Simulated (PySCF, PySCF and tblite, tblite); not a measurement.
# C₄H₉NO: conformers and averaged spectra, part 3 of 3

PySCF and tblite. Atoms count from 0.

### 15 Couplings, conformer 2: B3LYP/pcSseg-1+pcJ-1

Job settings and geometry (Å):

```
{"job": {"xc": "B3LYP", "basis": {"default": "pcSseg-1", "H": "pcJ-1"}, "nuclei": ["H", "F", "P", "Si", "B"], "kind": "j"}, "charge": 0, "multiplicity": 1}
C      2.079475     0.404405    -0.366556
C      0.655337    -0.112888    -0.526863
C     -0.081299    -0.152311     0.816213
C     -1.487956    -0.688926     0.627773
N     -2.368257     0.228274     0.157381
O     -1.809862    -1.833203     0.848938
H      2.645643    -0.237836     0.303739
H      2.077494     1.411576     0.045409
H      2.585819     0.427596    -1.328527
H      0.111700     0.527653    -1.225940
H      0.675851    -1.120073    -0.946908
H     -0.117870     0.848298     1.251399
H      0.448418    -0.815691     1.500265
H     -3.315757    -0.055880    -0.027155
H     -2.103149     1.176994    -0.034316
```

Standard output:

```text
coarse grid: 12072 points
cycle   1  E = -287.6046852812  dE =  7.313e-01  |g| = 9.295e-01  |ddm| = 2.912e+00
cycle   2  E = -286.9744082267  dE =  6.303e-01  |g| = 1.978e+00  |ddm| = 2.892e+00
cycle   3  E = -287.7608817153  dE = -7.865e-01  |g| = 2.987e-01  |ddm| = 2.345e+00
cycle   4  E = -287.7789540481  dE = -1.807e-02  |g| = 9.764e-02  |ddm| = 2.713e-01
cycle   5  E = -287.7807962968  dE = -1.842e-03  |g| = 2.302e-02  |ddm| = 6.313e-02
cycle   6  E = -287.7809043959  dE = -1.081e-04  |g| = 7.177e-03  |ddm| = 1.971e-02
cycle   7  E = -287.7809154603  dE = -1.106e-05  |g| = 1.595e-03  |ddm| = 6.111e-03
cycle   8  E = -287.7809159824  dE = -5.221e-07  |g| = 5.148e-04  |ddm| = 1.881e-03
final grid: 115384 points
cycle   9  E = -287.8364064705  dE = -4.281e-05  |g| = 7.649e-03  |ddm| = 2.401e-02
cycle  10  E = -287.8363851775  dE =  2.129e-05  |g| = 1.284e-02  |ddm| = 1.338e-02
cycle  11  E = -287.8364180586  dE = -3.288e-05  |g| = 2.552e-03  |ddm| = 1.004e-02
cycle  12  E = -287.8364193035  dE = -1.245e-06  |g| = 1.926e-04  |ddm| = 2.100e-03
cycle  13  E = -287.8364193094  dE = -5.879e-09  |g| = 1.167e-04  |ddm| = 2.580e-04
cycle  14  E = -287.8364193123  dE = -2.981e-09  |g| = 2.418e-05  |ddm| = 9.791e-05
cycle  15  E = -287.8364193125  dE = -1.164e-10  |g| = 7.795e-06  |ddm| = 2.346e-05
converged SCF energy = -287.8364193125

Indirect spin-spin couplings (Hz)
  i      j    bonds     total        FC       PSO       DSO        SD
  6 H    7 H    2    -13.148   -13.001     2.527    -2.673         -
  6 H    8 H    2    -13.913   -13.743     2.601    -2.771         -
  6 H    9 H    3     15.014    15.438     2.414    -2.839         -
  6 H   10 H    3      4.297     4.413     0.360    -0.476         -
  6 H   11 H    4     -0.341    -0.230     0.359    -0.470         -
  7 H    8 H    2    -13.657   -13.493     2.601    -2.765         -
  7 H    9 H    3      4.070     4.185     0.371    -0.486         -
  7 H   10 H    3     15.027    15.455     2.427    -2.856         -
  7 H   12 H    4     -0.365    -0.249     0.377    -0.493         -
  7 H   13 H    6     -0.164    -0.001     0.878    -1.041         -
  8 H    9 H    3      3.711     3.826     0.317    -0.432         -
  8 H   10 H    3      3.535     3.663     0.365    -0.493         -
  8 H   11 H    4     -0.345    -0.119     1.249    -1.476         -
  8 H   12 H    4     -0.406    -0.180     1.252    -1.478         -
  9 H   10 H    2    -13.191   -13.168     1.996    -2.019         -
  9 H   11 H    3      4.295     4.338     0.226    -0.269         -
  9 H   12 H    3     14.272    14.652     2.334    -2.715         -
  9 H   13 H    5     -0.228    -0.074     0.796    -0.950         -
  9 H   14 H    5      0.214    -0.096    -1.682     1.993         -
 10 H   11 H    3     14.525    14.915     2.332    -2.722         -
 10 H   12 H    3      4.542     4.569     0.152    -0.180         -
 11 H   12 H    2    -11.627   -11.641     2.027    -2.013         -
 11 H   13 H    4      0.160     0.475     1.815    -2.130         -
 12 H   13 H    4      2.862     3.228     1.917    -2.284         -
 12 H   14 H    4      0.234     0.525     1.528    -1.818         -
 13 H   14 H    2      6.476     6.298     6.022    -5.843         -
```

Wall time 24 s (1 thread of Intel Xeon Platinum 8259CL at 2.50GHz, shared host); peak memory 0.96 GiB.

This run: HOMO -6.87 eV, LUMO 0.53 eV; dipole 3.86 D.

### 16 Couplings, conformer 3: B3LYP/pcSseg-1+pcJ-1

Job settings and geometry (Å):

```
{"job": {"xc": "B3LYP", "basis": {"default": "pcSseg-1", "H": "pcJ-1"}, "nuclei": ["H", "F", "P", "Si", "B"], "kind": "j"}, "charge": 0, "multiplicity": 1}
C      2.212234    -0.491131    -0.169297
C      1.024581     0.461482    -0.165471
C     -0.300115    -0.288812    -0.064248
C     -1.486801     0.659948    -0.060641
N     -2.684777     0.028157     0.030700
O     -1.402488     1.863181    -0.129959
H      2.234323    -1.081476     0.744738
H      3.143983     0.064098    -0.239981
H      2.155368    -1.172849    -1.015739
H      1.103176     1.152983     0.674562
H      1.022352     1.059096    -1.078112
H     -0.327885    -0.880545     0.854550
H     -0.408919    -0.975507    -0.907915
H     -2.763507    -0.970911     0.084253
H     -3.525939     0.580274     0.038513
```

Standard output:

```text
coarse grid: 12072 points
cycle   1  E = -287.6035230206  dE =  7.365e-01  |g| = 9.319e-01  |ddm| = 2.933e+00
cycle   2  E = -286.9543195097  dE =  6.492e-01  |g| = 1.997e+00  |ddm| = 3.078e+00
cycle   3  E = -287.7613272760  dE = -8.070e-01  |g| = 3.002e-01  |ddm| = 2.521e+00
cycle   4  E = -287.7794775762  dE = -1.815e-02  |g| = 9.780e-02  |ddm| = 2.710e-01
cycle   5  E = -287.7813008890  dE = -1.823e-03  |g| = 2.300e-02  |ddm| = 5.947e-02
cycle   6  E = -287.7814081021  dE = -1.072e-04  |g| = 7.413e-03  |ddm| = 1.987e-02
cycle   7  E = -287.7814201571  dE = -1.205e-05  |g| = 1.492e-03  |ddm| = 6.350e-03
cycle   8  E = -287.7814206039  dE = -4.469e-07  |g| = 4.944e-04  |ddm| = 1.940e-03
final grid: 115384 points
cycle   9  E = -287.8376944083  dE = -3.744e-05  |g| = 7.781e-03  |ddm| = 2.208e-02
cycle  10  E = -287.8376713726  dE =  2.304e-05  |g| = 1.331e-02  |ddm| = 1.399e-02
cycle  11  E = -287.8377062715  dE = -3.490e-05  |g| = 2.515e-03  |ddm| = 1.066e-02
cycle  12  E = -287.8377075067  dE = -1.235e-06  |g| = 1.611e-04  |ddm| = 2.154e-03
cycle  13  E = -287.8377075105  dE = -3.786e-09  |g| = 1.092e-04  |ddm| = 2.295e-04
cycle  14  E = -287.8377075131  dE = -2.674e-09  |g| = 1.901e-05  |ddm| = 9.021e-05
cycle  15  E = -287.8377075132  dE = -6.730e-11  |g| = 7.685e-06  |ddm| = 2.206e-05
converged SCF energy = -287.8377075132

Indirect spin-spin couplings (Hz)
  i      j    bonds     total        FC       PSO       DSO        SD
  6 H    7 H    2    -13.723   -13.562     2.597    -2.758         -
  6 H    8 H    2    -12.883   -12.747     2.533    -2.668         -
  6 H    9 H    3      4.066     4.186     0.382    -0.502         -
  6 H   10 H    3     15.625    16.044     2.429    -2.849         -
  6 H   12 H    4     -0.291    -0.177     0.362    -0.475         -
  7 H    8 H    2    -13.728   -13.568     2.596    -2.757         -
  7 H    9 H    3      3.837     3.956     0.353    -0.473         -
  7 H   10 H    3      3.792     3.912     0.358    -0.479         -
  7 H   11 H    4     -0.401    -0.174     1.250    -1.477         -
  7 H   12 H    4     -0.399    -0.172     1.252    -1.479         -
  7 H   14 H    6      0.199     0.362     0.900    -1.063         -
  8 H    9 H    3     15.620    16.039     2.429    -2.849         -
  8 H   10 H    3      4.115     4.234     0.377    -0.495         -
  8 H   11 H    4     -0.293    -0.178     0.368    -0.482         -
  9 H   10 H    2    -14.301   -14.309     1.954    -1.946         -
  9 H   11 H    3      4.394     4.442     0.182    -0.230         -
  9 H   12 H    3     13.575    13.961     2.338    -2.724         -
  9 H   13 H    5     -0.225    -0.027     0.974    -1.171         -
  9 H   14 H    5     -0.360    -0.133     1.056    -1.283         -
 10 H   11 H    3     13.570    13.956     2.338    -2.724         -
 10 H   12 H    3      4.388     4.436     0.184    -0.231         -
 10 H   13 H    5     -0.224    -0.026     0.972    -1.169         -
 10 H   14 H    5     -0.361    -0.134     1.055    -1.282         -
 11 H   12 H    2    -16.677   -16.757     1.977    -1.898         -
 11 H   13 H    4     -0.183    -0.303    -0.959     1.079         -
 11 H   14 H    4     -0.728    -0.406     1.732    -2.054         -
 12 H   13 H    4     -0.174    -0.295    -0.966     1.087         -
 12 H   14 H    4     -0.741    -0.419     1.729    -2.051         -
 13 H   14 H    2      6.394     6.225     6.080    -5.910         -
```

Run time: 24 s. Hardware: 1 thread of Intel Xeon Platinum 8259CL at 2.50GHz, shared host; peak memory 0.96 GiB.

This run: HOMO -7.00 eV, LUMO 0.68 eV; dipole 3.64 D.

### 17 Couplings, conformer 4: B3LYP/pcSseg-1+pcJ-1

Job settings and geometry (Å):

```
{"job": {"xc": "B3LYP", "basis": {"default": "pcSseg-1", "H": "pcJ-1"}, "nuclei": ["H", "F", "P", "Si", "B"], "kind": "j"}, "charge": 0, "multiplicity": 1}
C     -1.604331     0.810209    -0.272481
C     -0.763408     0.229291     0.857208
C      0.051184    -0.982865     0.390634
C      1.081298    -0.584456    -0.651387
N      2.147807     0.078568    -0.141053
O      0.976741    -0.816735    -1.833499
H     -2.318766     0.072768    -0.630258
H     -0.972662     1.100451    -1.108251
H     -2.152911     1.684794     0.069996
H     -0.090509     0.998882     1.243946
H     -1.417761    -0.080475     1.675426
H     -0.616432    -1.719138    -0.057606
H      0.559687    -1.439490     1.242298
H      2.244739     0.262773     0.840653
H      2.870910     0.393413    -0.765833
```

Standard output:

```text
coarse grid: 12072 points
cycle   1  E = -287.6032675497  dE =  7.345e-01  |g| = 9.294e-01  |ddm| = 2.898e+00
cycle   2  E = -286.9638563437  dE =  6.394e-01  |g| = 1.984e+00  |ddm| = 2.912e+00
cycle   3  E = -287.7592119912  dE = -7.954e-01  |g| = 3.009e-01  |ddm| = 2.377e+00
cycle   4  E = -287.7774645675  dE = -1.825e-02  |g| = 1.007e-01  |ddm| = 2.742e-01
cycle   5  E = -287.7794505376  dE = -1.986e-03  |g| = 2.109e-02  |ddm| = 6.504e-02
cycle   6  E = -287.7795367123  dE = -8.617e-05  |g| = 7.899e-03  |ddm| = 1.879e-02
cycle   7  E = -287.7795503361  dE = -1.362e-05  |g| = 1.547e-03  |ddm| = 6.873e-03
cycle   8  E = -287.7795508106  dE = -4.745e-07  |g| = 4.619e-04  |ddm| = 1.770e-03
final grid: 115384 points
cycle   9  E = -287.8357898043  dE = -4.081e-05  |g| = 7.535e-03  |ddm| = 2.410e-02
cycle  10  E = -287.8357701389  dE =  1.967e-05  |g| = 1.241e-02  |ddm| = 1.267e-02
cycle  11  E = -287.8358009706  dE = -3.083e-05  |g| = 2.554e-03  |ddm| = 9.484e-03
cycle  12  E = -287.8358021995  dE = -1.229e-06  |g| = 1.881e-04  |ddm| = 2.104e-03
cycle  13  E = -287.8358022056  dE = -6.149e-09  |g| = 9.689e-05  |ddm| = 2.363e-04
cycle  14  E = -287.8358022076  dE = -1.941e-09  |g| = 2.809e-05  |ddm| = 8.680e-05
cycle  15  E = -287.8358022077  dE = -1.625e-10  |g| = 7.206e-06  |ddm| = 2.436e-05
converged SCF energy = -287.8358022077

Indirect spin-spin couplings (Hz)
  i      j    bonds     total        FC       PSO       DSO        SD
  6 H    7 H    2    -14.006   -13.906     2.303    -2.403         -
  6 H    8 H    2    -13.655   -13.499     2.541    -2.697         -
  6 H    9 H    3     14.562    14.978     2.382    -2.798         -
  6 H   10 H    3      4.609     4.728     0.333    -0.452         -
  6 H   12 H    4     -0.566    -0.347     1.208    -1.427         -
  6 H   13 H    6     -0.204    -0.016     0.971    -1.159         -
  6 H   14 H    6     -0.178     0.033     1.039    -1.250         -
  7 H    8 H    2    -13.632   -13.502     2.465    -2.596         -
  7 H    9 H    3      3.781     3.882     0.278    -0.379         -
  7 H   10 H    3     15.810    16.226     2.393    -2.809         -
  7 H   11 H    4     -0.328    -0.241     0.185    -0.272         -
  7 H   12 H    4     -0.668    -0.404     1.416    -1.680         -
  8 H    9 H    3      3.810     3.910     0.247    -0.347         -
  8 H   10 H    3      3.407     3.552     0.428    -0.573         -
  8 H   11 H    4     -0.286    -0.064     1.282    -1.505         -
  8 H   12 H    4      1.476     1.689     1.487    -1.700         -
  8 H   14 H    6     -0.202    -0.031     0.837    -1.008         -
  9 H   10 H    2    -13.309   -13.275     2.097    -2.131         -
  9 H   11 H    3     14.456    14.828     2.335    -2.706         -
  9 H   12 H    3      2.899     2.960     0.295    -0.356         -
  9 H   13 H    5      0.207    -0.160    -1.945     2.312         -
  9 H   14 H    5     -0.246    -0.085     0.839    -0.999         -
 10 H   11 H    3      3.212     3.299     0.339    -0.425         -
 10 H   12 H    3      5.585     5.624     0.041    -0.079         -
 10 H   13 H    5     -0.222    -0.149     0.405    -0.479         -
 10 H   14 H    5     -0.343    -0.083     1.465    -1.725         -
 11 H   12 H    2    -12.452   -12.445     2.069    -2.075         -
 11 H   13 H    4      0.262     0.558     1.562    -1.858         -
 11 H   14 H    4      3.005     3.375     1.924    -2.294         -
 13 H   14 H    2      6.423     6.240     6.000    -5.817         -
```

Wall time 24 s (1 thread of Intel Xeon Platinum 8259CL at 2.50GHz, shared host); peak memory 0.96 GiB.

This run: HOMO -6.88 eV, LUMO 0.44 eV; dipole 3.82 D.

### 18 Boltzmann average: properties at PBE0/pcSseg-1 in chloroform

Job settings and geometry (Å):

```
{"job": {"study": "conf", "smiles": "CCCC(N)=O", "search": {"seed": 3883, "n_embed": 150, "ff_keep": 22, "window": 3.0, "nmax": 8, "temps": [150, 200, 250, 298.15, 400], "t_ref": 298.15, "order": 0.0005, "geom": true}, "level": {"nmr": {"xc": "PBE0", "basis": "pcSseg-1", "solvent": "chloroform"}, "sp": {"xc": "B3LYP", "basis": "def2-TZVP", "solvent": "chloroform"}, "j": {"xc": "B3LYP", "basis": {"default": "pcSseg-1", "H": "pcJ-1"}, "nuclei": ["H", "F", "P", "Si", "B"], "top": 4}}, "kind": "conf"}, "charge": 0, "multiplicity": 1}
C      1.722147     0.550306    -0.605683
C      1.118823    -0.702435     0.017023
C     -0.365148    -0.837533    -0.323488
C     -1.190621     0.220568     0.390629
N     -2.248766     0.680214    -0.322321
O     -0.953752     0.620570     1.506825
H      2.777676     0.627944    -0.356890
H      1.215355     1.435950    -0.229880
H      1.625840     0.527907    -1.690083
H      1.653989    -1.585863    -0.337465
H      1.218016    -0.650472     1.102080
H     -0.731426    -1.810239     0.015837
H     -0.516373    -0.771447    -1.402323
H     -2.861115     1.356561     0.103072
H     -2.469057     0.345959    -1.242600
```

Standard output:

```text
conformer  sym    E(xTB)   E(DFT)   G(298.15 K)  weight  dipole/D
    1     C1      0.117    0.000    0.000   0.6092    4.528
    2     C1      0.007    0.420    0.823   0.1518    4.798
    3     Cs      0.044    0.400    0.813   0.1544    4.539
    4     C1      0.000    0.683    1.169   0.0847    4.801

mean shielding (ppm) by class
class atoms           150 K      200 K      250 K   298.15 K      400 K
  0 C  0            171.585    171.526    171.483    171.454    171.416
  1 C  1            164.976    164.667    164.427     164.25    163.993
  2 C  2            147.331    147.098    146.917    146.785    146.593
  3 C  3             10.426     10.363     10.314     10.276     10.222
  4 N  4            143.592    144.074    144.428    144.681    145.038
  5 O  5            -41.644    -43.112    -44.258    -45.112    -46.373
  6 H  6,7,8         30.779     30.767     30.758     30.751     30.742
  7 H  9,10          30.012     30.017     30.019     30.021     30.023
  8 H  11,12         29.551     29.555     29.559     29.561     29.564
  9 H  13,14           26.5     26.508     26.513     26.517     26.523
```

The search (ETKDG and KDG, MMFF94s, GFN2-xTB) embedded 150 structures, kept 4 distinct ones after the force field and 4 after xTB; 4 were carried on (window 3.0 kcal/mol at the search's own energies). Energies: B3LYP/def2-TZVP in chloroform with D3(BJ).

Conformer by conformer (298 K):

| no. | group | mirror pair | ΔE xTB | ΔE DFT | ΔG | weight (%) | μ (D) | C0–C1–C2–C3 (°) | C1–C2–C3–O5 (°) | O5–C3–N4–H13 (°) | A, B, C (GHz) |
| --- | --- | --- | --- | --- | --- | --- | --- | --- | --- | --- | --- |
| 1 | C1 | yes | 0.12 | 0.00 | 0.00 | 60.9 | 4.53 | -70 | -36 | -1 | 6.09, 2.28, 2.15 |
| 2 | C1 | yes | 0.01 | 0.42 | 0.82 | 15.2 | 4.80 | -179 | 99 | -1 | 7.88, 1.89, 1.68 |
| 3 | Cs | no | 0.04 | 0.40 | 0.81 | 15.4 | 4.54 | -180 | 0 | 180 | 8.81, 1.86, 1.58 |
| 4 | C1 | yes | 0.00 | 0.68 | 1.17 | 8.5 | 4.80 | 65 | -105 | -179 | 5.60, 2.47, 2.17 |

Energies in kcal/mol. ΔG holds xTB vibrations and rotation, symmetry numbers and mirror pairs.

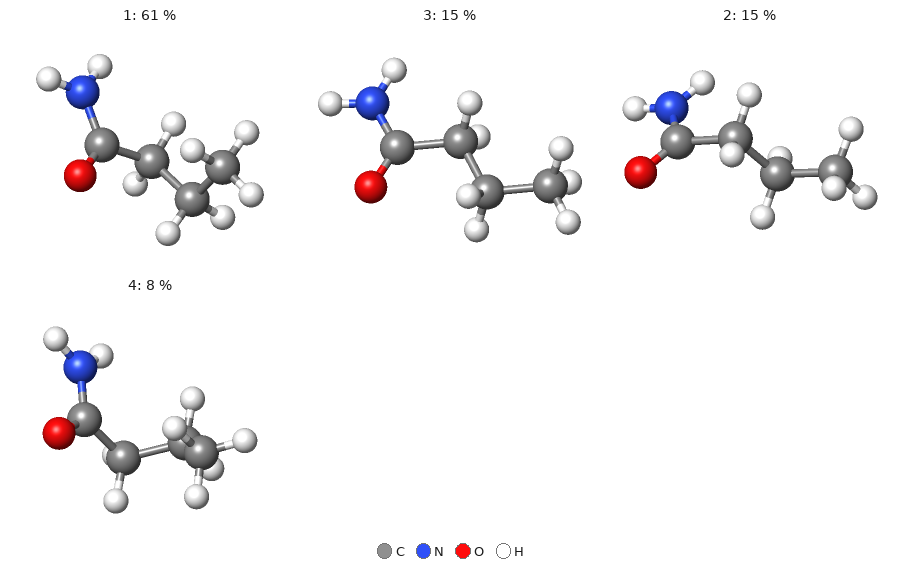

The conformers with their weights.

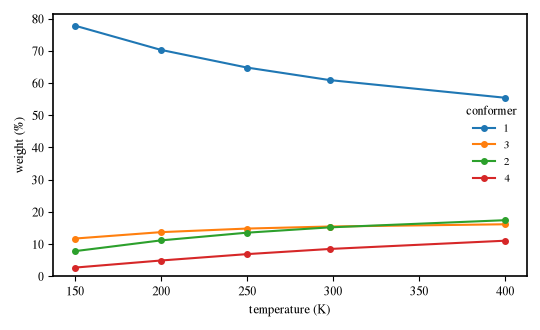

Weights against temperature.

How the weights hang on the way they are made:

| scheme | 1 | 3 | 2 | 4 | mean μ (D) |
| --- | --- | --- | --- | --- | --- |
| DFT free energy | 61 | 15 | 15 | 8 | 4.59 |
| DFT energy, symmetry counted | 48 | 12 | 24 | 15 | 4.64 |
| DFT energy alone | 43 | 22 | 21 | 14 | 4.62 |
| xTB energy, symmetry counted | 25 | 14 | 30 | 31 | 4.69 |
| xTB free energy | 37 | 21 | 22 | 20 | 4.64 |
| lowest conformer only | 100 | 0 | 0 | 0 | 4.53 |
| equal weights | 25 | 25 | 25 | 25 | 4.67 |
| conformers found from three starts alone | 80 | 20 | 0 | 0 | 4.53 |

Shifts against references run at the same level (13C TMS 187.6, 17O H2O 342.2, 1H TMS 31.70, 15N NH3 269.8 ppm of shielding), by class of atoms, at 298 K:

| atoms | environment | no. 1 | no. 3 | no. 2 | average | measured |
| --- | --- | --- | --- | --- | --- | --- |
| C3 | amide carbonyl carbon | 177.1 | 177.0 | 178.2 | 177.3 | – |
| C2 | sp3 CH2 α to a carbonyl | 39.8 | 39.6 | 44.8 | 40.8 | – |
| C1 | sp3 CH2 | 22.0 | 22.0 | 28.2 | 23.3 | – |
| C0 | methyl carbon | 15.9 | 15.8 | 17.8 | 16.1 | – |
| H13, H14 | hydrogen on an amide-type nitrogen | 5.22 | 5.15 | 5.07 | 5.18 | – |
| H11, H12 | hydrogen on an sp3 CH2 α to a carbonyl | 2.16 | 2.18 | 2.01 | 2.14 | 2.19 |
| H9, H10 | hydrogen on an sp3 CH2 | 1.71 | 1.52 | 1.70 | 1.68 | 1.68 |
| H6, H7, H8 | hydrogen on a methyl carbon | 0.89 | 0.98 | 1.09 | 0.95 | 0.99 |
| N4 | amide-type nitrogen | 127.6 | 121.4 | 121.4 | 125.2 | – |
| O5 | amide-type carbonyl oxygen | 380.4 | 391.8 | 396.3 | 387.3 | – |

Measured: solution, not stated per compound (mostly CDCl3 or CCl4); Pretsch, Buehlmann, Badertscher, Structure Determination of Organic Compounds, 4th ed. (2009).

Couplings (Hz, B3LYP/pcSseg-1+pcJ-1; one pair named for each class, the eight largest averages at most for each number of bonds), from conformers that hold 100 % of the weight:

| pair | bonds | no. 1 | no. 3 | no. 2 | average |
| --- | --- | --- | --- | --- | --- |
| H11–H12 | 2 | -14.8 | -16.7 | -11.6 | -14.4 |
| H6–H7 | 2 | -13.5 | -13.4 | -13.6 | -13.5 |
| H9–H10 | 2 | -13.4 | -14.3 | -13.2 | -13.5 |
| H13–H14 | 2 | 6.4 | 6.4 | 6.5 | 6.4 |
| H9–H11 | 3 | 9.4 | 4.4 | 4.4 | 7.9 |
| H6–H9 | 3 | 7.6 | 7.8 | 7.6 | 7.6 |
| H9–H12 | 3 | 2.3 | 13.6 | 14.4 | 5.9 |

Effective distances for nuclear Overhauser effects, ⟨r⁻⁶⟩^(−1/6) as a mean over all pairs of two classes, so longer than the nearest pair where a class holds remote atoms (Å): H6···H9 2.60; H9···H11 2.60; H11···H13 2.78; H6···H11 3.05; H9···H13 3.78.

### 19 What came out

This closing draws on all 3 parts.

```
                                         quantity                                                value
                                       conformers  4; the first in weight is no. 1 (C1), 61 % at 298 K
                          root-mean-square dipole                                               4.59 D
averaged 13C shifts (PBE0/pcSseg-1 in chloroform)                          177.3, 40.8, 23.3, 16.1 ppm
 averaged 1H shifts (PBE0/pcSseg-1 in chloroform)                           5.18, 2.14, 1.68, 0.95 ppm
          stages that failed or stayed incomplete                                                    1
```

**Reading.** Conformer 1 leads with 61 % at 298 K, and its share goes from 78 % at 150 K to 55 % at 400 K. xTB puts no. 4 lowest, DFT no. 1. Among conformers over 5 %, C1 differs by 6.2 ppm, while the average moves by 1.0 ppm from 150 to 400 K. Against 3 measured 1H shifts the average misses by 0.03 ppm, the leading conformer alone by 0.06 ppm. Vibration is missing from the shifts, so part of that gap is not the functional's. Among vicinal couplings, H9–H12 differs most between the conformers listed (2.3 for no. 1, 13.6 for no. 3, 14.4 for no. 2; average 5.9 Hz). Where an open-chain amide-type bond turns slowly on the NMR time scale, such averages don't hold. Protons on O, N, S or Se exchange and bind to solvent, so their values hold for the lone molecule only.
